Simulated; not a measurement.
Single-point calculation, with input and output: MnTlF3

The run: single-point calculation of MnTlF3 (Cm, 5 atoms in the cell). Method and program: DFT, PBE, dispersion d4, plane waves, PAW, Ueff = 3.9 eV on Mn d, spin-polarised.

The structure derives from a Materials Project entry. Figures and captions count atoms from 1; the log counts them from 0 in places.

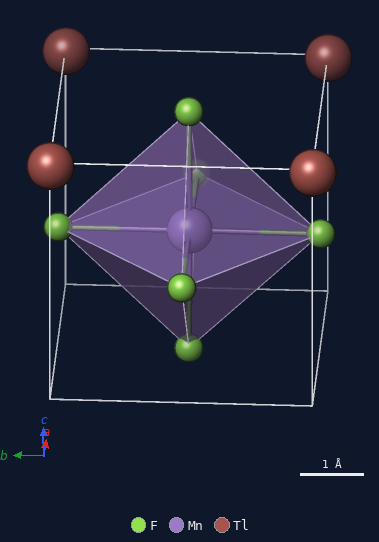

Fig. 1: The input geometry (polyhedral view of the cell of the calculation, seen at an oblique angle; polyhedra are completed across the faces of the cell). An atom can appear more than once, as a periodic image.

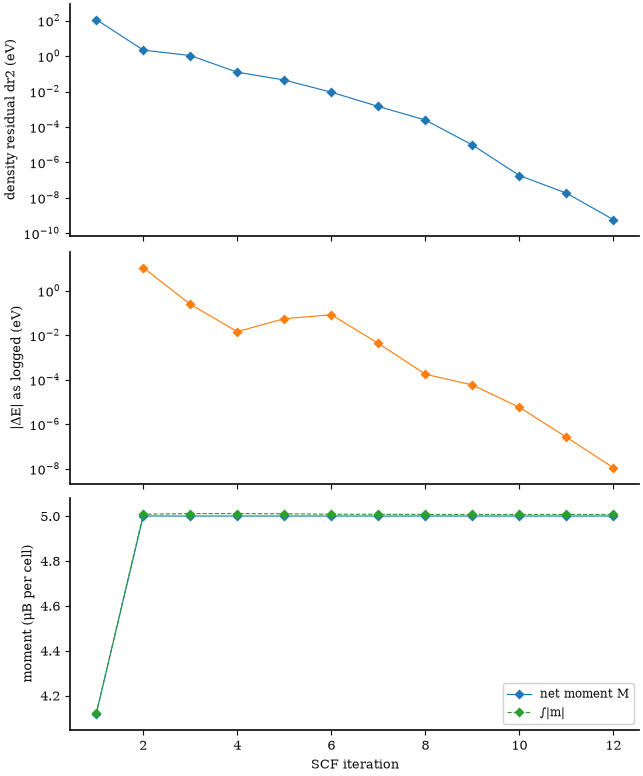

Fig. 2: Convergence of the self-consistent field: density residual dr2, size of the energy change and magnetic moment against the SCF iteration. The residual falls at every step. The net moment goes from 4.1 to 5.0 μB per cell.

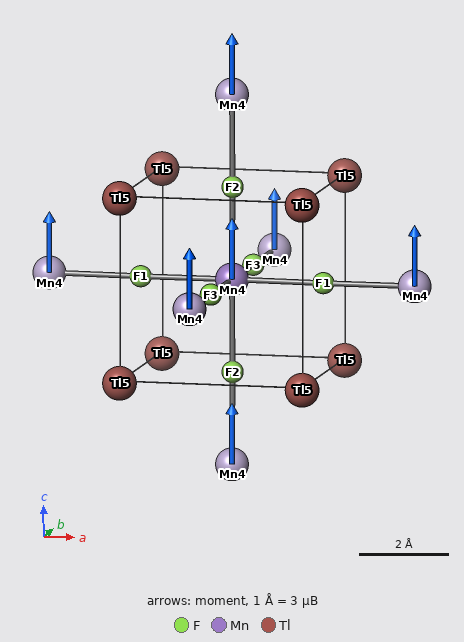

Fig. 3: Magnetic moments of the sites as blue arrows (ball-and-stick view of the cell of the calculation, seen slightly off an axis; neighbours outside the cell are drawn fainter; atoms are numbered from 1 in the order of the input); small moments hardly show. The run is collinear, so the axis drawn is arbitrary. Site moments: Mn4 (4.24 μB); all 3 F atoms (0.05 μB). They are counted near the atoms and needn't add up to the moment of the cell.

These pictures come from the run below.

## Input
```yaml
crystal:
  lattice:
    - [2.995034786215, -2.995051386816, 0.0005216044930463]
    - [2.995034786215, 2.995051386816, 0.0005216044930463]
    - [-0.001120733832595, 9.320667248834e-20, 4.234108095408]
  atoms:
    - { symbol: F, position: [0.9975699470136, 0.4975523918892, 0.4869412627854] }
    - { symbol: F, position: [0.4998473098141, 0.4998473098141, 0.9882654561589] }
    - { symbol: F, position: [0.4975523918892, 0.9975699470136, 0.4869412627854] }
    - { symbol: Mn, position: [0.4972554227644, 0.4972554227644, 0.4886749250948], spin: 5.0 }
    - { symbol: Tl, position: [0.9974441785187, 0.9974441785187, 0.9884580031753] }
basis:
  ecutwfc: 420
  ecutrho_ratio: 4
kpoints:
  mp_grid: { grid: [6, 6, 6] }
hamiltonian:
  xc: pbe
  hubbard: { sites: [{ species: Mn, l: d, u_eff: 3.9 }] }
  dispersion: d4
scf:
  occupations: { method: gaussian, width: 0.05 }
output:
  forces: true
  stress: true
magnetization:
  spin_polarized: true
```

Launched with:
```bash
dft run input.yaml --threads 4 --pin off --max-ram 8192MiB --backend cpu --events-out ev --progress --plain --runs-dir out
```

## Output
```
F: projections on atomic orbitals take those of the free atom [He] 2s2 2p5, of charge +0.00 (hamiltonian.pseudopotentials.projection_atoms); the dataset's partial waves leave at most 1.6e-8 of an orbital's norm unspanned inside its sphere
Mn: projections on atomic orbitals take those of the free atom [Ne] 3s2 3p6 3d5 4s2, of charge +0.00 (hamiltonian.pseudopotentials.projection_atoms); the dataset's partial waves leave at most 9.0e-7 of an orbital's norm unspanned inside its sphere
Tl: projections on atomic orbitals take those of the free atom [Xe 4f14] 5d10 6s2 6p1, of charge +0.00 (hamiltonian.pseudopotentials.projection_atoms); the dataset's partial waves leave at most 3.0e-5 of an orbital's norm unspanned inside its sphere
Engine: dft, aarch64-unknown-linux-gnu
Pseudopotentials: kind: paw
Pseudopotential: F, paw, valence charge 7, recommended cutoff 420 eV (normal), F.paw
Pseudopotential: Mn, paw, valence charge 15, recommended cutoff 420 eV (normal), Mn.paw
Pseudopotential: Tl, paw, valence charge 13, recommended cutoff 420 eV (normal), Tl.paw
Functional definition: PBE
  parameter kappa = 0.804
  parameter beta = 0.06672455060314922
  exchange = pbe_x(kappa = kappa, mu = beta*pi^2/3)
  correlation = pbe_c(beta = beta)
Crystal: 5 atoms, lattice volume = 75.962 Å³
Basis set: ecut = 420 eV, 1503 PW (Γ), exchange–correlation on 60×60×60 points (8 copies of the dense FFT grid, shifted against one another)
Bands: 33, of which v1, the nominal top of the filled ones, is band 25 counted from 1 (24 counted from 0)
Symmetry: 2 space group operations
Space group: Cm (ITA 8), of the structure as read, at distance tolerance 4.2e-5 Å
Magnetic group: BNS 8.32 (UNI 39), of the structure as read, at distance tolerance 4.2e-5 Å
k-points: 68 of 216 (time reversal used)
Non-local potential: F, projectors of the file, l = 0: 2, l = 1: 2, l = 2: 1
Non-local potential: Mn, projectors of the file, l = 0: 3, l = 1: 2, l = 2: 3, l = 3: 1
Non-local potential: Tl, projectors of the file, l = 0: 2, l = 1: 2, l = 2: 2, l = 3: 1
PAW form: soft (Blöchl's): semilocal exchange-correlation on the pseudo side does not see the compensation charge
PAW one-centre angular grid: F, 110 points (default); XC on 64 Gauss nodes
PAW one-centre angular grid: Mn, 590 points (default); XC on 64 Gauss nodes
PAW one-centre angular grid: Tl, 590 points (default); XC on 64 Gauss nodes
Initial density: superposition of atomic densities (chi_scale 0.1, normalization cell, long waves kept (reshape's long-wave potential 0.07 eV rms))
Starting moments: Σ|m| = 5 μB on 1 of 5 sites
Initial wavefunctions: pseudopotential atomic-orbital guess
Functional: x = pbe(κ = 0.804, μ = 0.2195149727645171), c = pbe(β = 0.06672455060314922)
SCF iter   1: F=—  HF=-17782.275897 eV  |F-HF|=—  |Δ(HF+E_count)|=         —  Δρ=2.82e-1 (↑1.23e-1 ↓2.82e-1)  dr2=1.16e2  dr2_m=5.38e0  M=4.119 μB ∫|m|=4.120 μB  β_m=0.30  ethr=3.10e-3  ⟨swp⟩=6.1  Hψ=17448  notcnv=0  defer=2
preconditioner: auto → Kerker (q_TF=auto, 2.536 Å⁻¹)  [metal: Δε(μ)=0.006 eV  Ē_g=13.872 eV  σ=0.050 eV  W_gap=0.06  n_scr=18 (ndim 8)  ℏωp=27.3 eV  f_vac=0.000  D(μ)=13.25/eV (n_scr^D=250)]
spin=Collinear: Kerker preconditioning applied to the charge; magnetization (m = ρ↑ − ρ↓) channel mixes plain (no charge-response kernel on spin).
SCF iter   2: F=—  HF=-17771.287288 eV  |F-HF|=—  |Δ(HF+E_count)|=    1.10e1  Δρ=3.81e-2 (↑3.70e-2 ↓3.81e-2)  dr2=2.19e0  dr2_m=4.37e-1  M=5.000 μB ∫|m|=5.008 μB  β_m=1.00  ethr=3.10e-3  ⟨swp⟩=4.0  Hψ=11715  notcnv=0  defer=328
preconditioner: auto → Resta (q_TF=auto, 2.536 Å⁻¹)  ε∞=4.2  [insulator: Δε(μ)=1.923 eV  Ē_g=15.239 eV  σ=0.050 eV  W_gap=1.00  n_scr=18 (ndim 8)  ℏωp=27.3 eV  f_vac=0.000  D(μ)=0.00/eV (n_scr^D=0)  ε∞_Penn≈4.2]
spin=Collinear: Resta preconditioning applied to the charge; magnetization (m = ρ↑ − ρ↓) channel mixes plain (no charge-response kernel on spin).
SCF iter   3: F=—  HF=-17771.037152 eV  |F-HF|=—  |Δ(HF+E_count)|=   2.50e-1  Δρ=1.96e-2 (↑1.96e-2 ↓1.70e-2)  dr2=1.08e0  dr2_m=8.55e-3  M=5.000 μB ∫|m|=5.011 μB  β_m=1.00  ethr=3.10e-3  ⟨swp⟩=2.3  Hψ=8845  notcnv=0  defer=334
SCF iter   4: F=—  HF=-17771.022365 eV  |F-HF|=—  |Δ(HF+E_count)|=   1.48e-2  Δρ=9.09e-3 (↑9.09e-3 ↓6.06e-3)  dr2=1.24e-1  dr2_m=5.35e-3  M=5.000 μB ∫|m|=5.011 μB  β_m=0.30  ethr=2.21e-3  ⟨swp⟩=2.9  Hψ=9504  notcnv=0  defer=330
Mixer restart at iter 4: flushing history
spin-set hold released at iteration 4 (site moments contracting): the magnetisation degrees of freedom join the quasi-Newton model from the next iteration; the mixer history was flushed
SCF iter   5: F=—  HF=-17771.078635 eV  |F-HF|=—  |Δ(HF+E_count)|=   5.63e-2  Δρ=4.47e-3 (↑4.47e-3 ↓4.07e-3)  dr2=4.49e-2  dr2_m=9.53e-4  M=5.000 μB ∫|m|=5.010 μB  β_m=0.53  ethr=2.53e-4  ⟨swp⟩=2.7  Hψ=7567  notcnv=0  defer=328
SCF iter   6: F=—  HF=-17771.163226 eV  |F-HF|=—  |Δ(HF+E_count)|=   8.46e-2  Δρ=1.82e-3 (↑1.82e-3 ↓1.55e-3)  dr2=9.21e-3  dr2_m=1.89e-4  M=5.000 μB ∫|m|=5.008 μB  β_m=0.60  ethr=9.16e-5  ⟨swp⟩=2.4  Hψ=8816  notcnv=0  defer=328
SCF iter   7: F=—  HF=-17771.167584 eV  |F-HF|=—  |Δ(HF+E_count)|=   4.36e-3  Δρ=7.45e-4 (↑5.29e-4 ↓7.45e-4)  dr2=1.45e-3  dr2_m=4.57e-5  M=5.000 μB ∫|m|=5.008 μB  β_m=0.72  ethr=1.88e-5  ⟨swp⟩=2.3  Hψ=7092  notcnv=0  defer=328
SCF iter   8: F=—  HF=-17771.167764 eV  |F-HF|=—  |Δ(HF+E_count)|=   1.80e-4  Δρ=3.32e-4 (↑3.32e-4 ↓2.64e-4)  dr2=2.47e-4  dr2_m=1.54e-6  M=5.000 μB ∫|m|=5.007 μB  β_m=0.74  ethr=2.96e-6  ⟨swp⟩=2.4  Hψ=6920  notcnv=0  defer=328
SCF iter   9: F=—  HF=-17771.167823 eV  |F-HF|=—  |Δ(HF+E_count)|=   5.91e-5  Δρ=6.77e-5 (↑6.77e-5 ↓6.07e-5)  dr2=9.73e-6  dr2_m=9.51e-8  M=5.000 μB ∫|m|=5.007 μB  β_m=0.84  ethr=5.04e-7  ⟨swp⟩=2.1  Hψ=6010  notcnv=0  defer=328
SCF iter  10: F=—  HF=-17771.167829 eV  |F-HF|=—  |Δ(HF+E_count)|=   5.84e-6  Δρ=1.44e-5 (↑1.44e-5 ↓1.27e-5)  dr2=1.83e-7  dr2_m=7.31e-8  M=5.000 μB ∫|m|=5.007 μB  β_m=0.89  ethr=1.98e-8  ⟨swp⟩=2.0  Hψ=6601  notcnv=0  defer=328
iter 11 met the thresholds in force, and the SCF goes on: an eigenvalue changes by 0.65 meV, over its tolerance of 0.50 meV (output.eigenvalues, Limitations)
SCF iter  11: F=-17771.167829 eV  HF=-17771.167829 eV  |F-HF|=5.79e-9  |Δ(HF+E_count)|=   2.66e-7  Δρ=4.72e-6 (↑4.72e-6 ↓2.37e-6)  dr2=1.86e-8  dr2_m=2.95e-9  M=5.000 μB ∫|m|=5.007 μB  β_m=0.94  ethr=2.04e-10  ⟨swp⟩=3.5  Hψ=11818  notcnv=0
SCF iter  12: F=-17771.167829 eV  HF=-17771.167829 eV  |F-HF|=1.13e-10  |Δ(HF+E_count)|=   1.12e-8  Δρ=8.28e-7 (↑8.28e-7 ↓4.68e-7)  dr2=5.97e-10  dr2_m=8.23e-11  M=5.000 μB ∫|m|=5.007 μB  ethr=3.80e-11  ⟨swp⟩=2.0  Hψ=12536  notcnv=0
WARN: dispersion: an atom stands within reach of a switch of its C6 between two reference coordination numbers of its element: through that C6 alone, e_disp changes by 0.025 eV or more while the distances to its neighbours run over a stretch of 0.05 Å that contains this geometry (sites counted from 0 in the run's list of atoms or, in a supercell that it derives, in that cell's: here a list of 5) — site 4 (Tl): coordination number 0.780 (about 0.47 to 1.09 with every neighbour 0.05 Å farther or nearer), switch near 1.283 between the references 0.832 (weight 0.97) and 1.735 (weight 0.00), e_disp changing by some 0.03 eV. This is how the published method behaves, and the energy and the forces stay consistent. Where you compare this geometry's total energy with another's, compare their components.e_disp too, and, where the geometries are yours to choose, keep both on one side of the switch, which a site's coordination number tells: a relaxation that ends in reach of it can search the other side under relax.adjacent_minimum: search, except where no move that the cell, the constraints and the symmetry allow carries the atom there
SCF 1 converged in 12 iterations: F = -17771.167829 eV  dr2 = 5.97e-10
  greatest PAW one-centre occupation: 1.004 electrons in one spin orbital (limit 2), on the Mn atom at site 3 (counted from 0), in its partial waves of l = 1
SCF converged after 12 iterations
an eigenvalue changed by more than its tolerance at an iteration that met the thresholds in force, so the SCF went on 1 time: the last check found none over its tolerance
Magnetization: 5.0000 μB (27.0000 up, 22.0000 down)
Absolute magnetization: 5.0071 μB (∫|ρ↑−ρ↓|, with the PAW one-centre terms)
Spin contamination: 0.0044 ħ² per cell (⟨S²⟩ above its minimum at these occupations)
Per-site moments (μB) at R_I (Å): [(0.05233216853146512, 0.8730544863195443), (0.05235766702281197, 0.8725925816161786), (0.05233216853146508, 0.8730544863195443), (4.241493407925126, 0.8725925816161786), (-0.00022264872284793322, 1.229513977498646)]
Free energy (F): -17771.167829 eV
Harris-Foulkes:  -17771.167829 eV  (|F-HF|=1.13e-10)
Internal energy: -17771.167829 eV  (E = F + TS)
E sigma→0 (E₀):  -17771.167829 eV
Fermi energy:    8.428498 eV
--- Per-component energies (eV) ---
  E_band       = -418.744804
  E_kinetic    = 1249.157909
  E_local      = -5086.514500  (includes V_loc(G=0)·N_el)
  E_nonlocal   = 795.534024
  E_hartree    = 2000.896137
  E_xc         = -581.261989
  E_vxc        = -590.388538  (∫ρ·V_xc dr)
  E_hubbard    = 0.409840  (on-site DFT+U / exact-exchange correction)
  E_vhub       = -9.297196  (the Hubbard potential's part of the band-sum identity)
  E_paw        = -12072.311367  (= ΣΔE_a)
  E_vpaw       = -779.034921  (= ΣTr[D̂ρ^β])
  E_aug_tail   = 0.006148  (compensation charges beyond the density's cutoff)
  E_ewald      = -4075.802868
  E_disp       = -1.281164  (pairwise vdW)
  E_smearing   = -0.000000  (= −TS)
  E_closure    = 0.000000  (closes the sum)
  Σ components = -17771.167829   (vs F -17771.167829, Δ=0.00e0)
--- Forces (eV/Å), atoms counted from 1 ---
  atom   1  F      0.00185838    -0.00134955     0.00577708
  atom   2  F     -0.01444735     0.00000000    -0.00143737
  atom   3  F      0.00185838     0.00134955     0.00577708
  atom   4  Mn     0.01107207    -0.00000000    -0.01030815
  atom   5  Tl    -0.00025731    -0.00000000     0.00012403
  max |Σ_I F_I| component: 8.42e-5 eV/Å
--- Stress (GPa, compression-positive) ---
        2.685439       0.000000       0.003428
        0.000000       2.684951      -0.000000
        0.003428      -0.000000       2.712492
  P = ⅓ Tr σ = 2.6943 GPa (26.943 kbar)
Occupation matrices written to [file]
```

## Key numbers

```tsv
quantity	value
outcome	converged
space group (tolerance 0.01 Å)	Cm (8)
electrons treated	49
free energy	−17771.1678 eV
Fermi energy	8.428 eV
net moment of the cell	5.00 μB
integrated absolute moment	5.01 μB
pressure	2.69 GPa
largest force (length of the vector)	0.015 eV/Å
hardware	4 threads of Arm Neoverse V1, 24 GiB of memory available, shared host
wall time	14 s (CPU time 54 s)
peak memory	0.62 GiB
```

## Remarks

Settings chosen away from the usual ones: hamiltonian.dispersion = "d4". Spin–orbit coupling is left out, which matters for Tl.
